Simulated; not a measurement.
# Single-point calculation, with input and output: B$_{2}$SiH$_{5}$ (charge −1)

- system: B$_{2}$SiH$_{5}$, charge −1, SMILES BB[SiH2-]
- method: RKS r2SCAN-D4/def2-TZVPPD

The geometry is a minimum found at another level. The geometry comes from this level: PBE0-D4/def2-TZVPD.

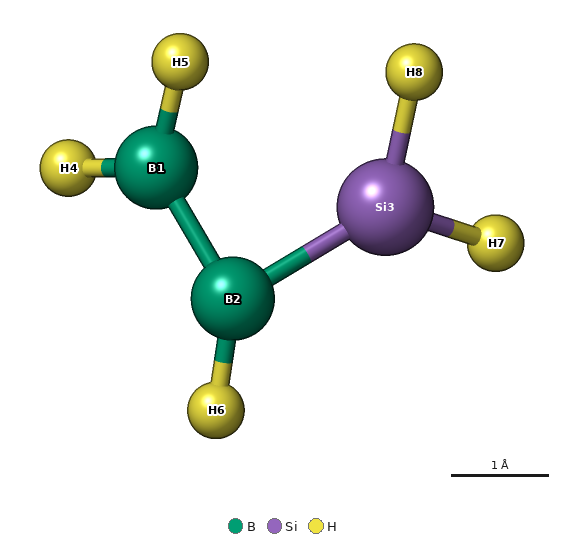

*The structure as given in the input (ball-and-stick view, seen on its broad side; atoms are numbered from 1 in the order of the input).*

Bond lengths as drawn: B–B 1.62 Å, B–H 1.20 to 1.22 Å, B–Si 1.88 Å and H–Si 1.49 to 1.52 Å.

Key numbers

```tsv
quantity	value
outcome	converged
total energy	−9309.7800 eV
mean-field energy	−9309.7394 eV
dispersion energy	−0.0406 eV
SCF solution under orbital rotations	stable
hardware	2 threads of Intel Xeon, 11 GiB of memory available, shared host
wall time	3.1 s (CPU time 5.7 s)
peak memory	0.24 GiB
```

Input
```yaml
crystal:
  periodic: [false, false, false]
  atoms:
    - {symbol: B, position_ang: [-0.784581, 0.531962, -0.782551]}
    - {symbol: B, position_ang: [0.098469, 1.012520, 0.482372]}
    - {symbol: Si, position_ang: [0.877053, -0.697662, 0.476455]}
    - {symbol: H, position_ang: [-1.995467, 0.678075, -0.780789]}
    - {symbol: H, position_ang: [-0.365057, -0.033837, -1.769815]}
    - {symbol: H, position_ang: [-0.125383, 1.669974, 1.463611]}
    - {symbol: H, position_ang: [1.009439, -1.671527, 1.633497]}
    - {symbol: H, position_ang: [1.285526, -1.489515, -0.722782]}
basis:
  gaussian: {orbitals: "def2-TZVPPD.json"}
total_charge: -1
hamiltonian: {xc: r2scan, dispersion: d4}
```

Command:
```bash
dft run in.yaml --threads 2 --pin off --events-out ev --progress --plain --max-ram 4352MiB
```

Output
```
Functional definition: r2SCAN
  name "r2SCAN"
  cite "Furness, Kaplan, Ning, Perdew & Sun, J. Phys. Chem. Lett. 11, 8208 (2020) doi:10.1021/acs.jpclett.0c02405"
  cite "Furness, Kaplan, Ning, Perdew & Sun, J. Phys. Chem. Lett. 11, 9248 (2020) doi:10.1021/acs.jpclett.0c03077"
  parent r2scan
  parameter k0 = 0.174
  parameter k1 = 0.065
  parameter a1 = 4.9479
  exchange = r2scan_x(k0 = k0, k1 = k1, a1 = a1)
  correlation = r2scan_c
930 factors; their error is unknown
mean field evaluation 1: about -9304.4030 eV, gradient 3.8e1 eV
mean field evaluation 2: about -9281.2238 eV, gradient 8.2e1 eV
mean field evaluation 4: about -9309.6739 eV, gradient 4.4e0 eV
mean field evaluation 8: about -9309.7644 eV, gradient 7.2e-2 eV
mean field evaluation 16: about -9309.7394 eV, gradient 2.1e-4 eV
mean field -9309.73942662 eV, -342.1266135601 hartree, gradient 2.9e-5 eV, S^2 0.000000; 0 other end points of the search recorded, 0 dependent functions left out
reference -9309.73944479 eV, -342.1266142280 hartree; 15, 15 occupied and 192, 192 virtual orbitals, 930 factors
Total energy: -9309.78000398 eV, -342.1281047508 hartree
```
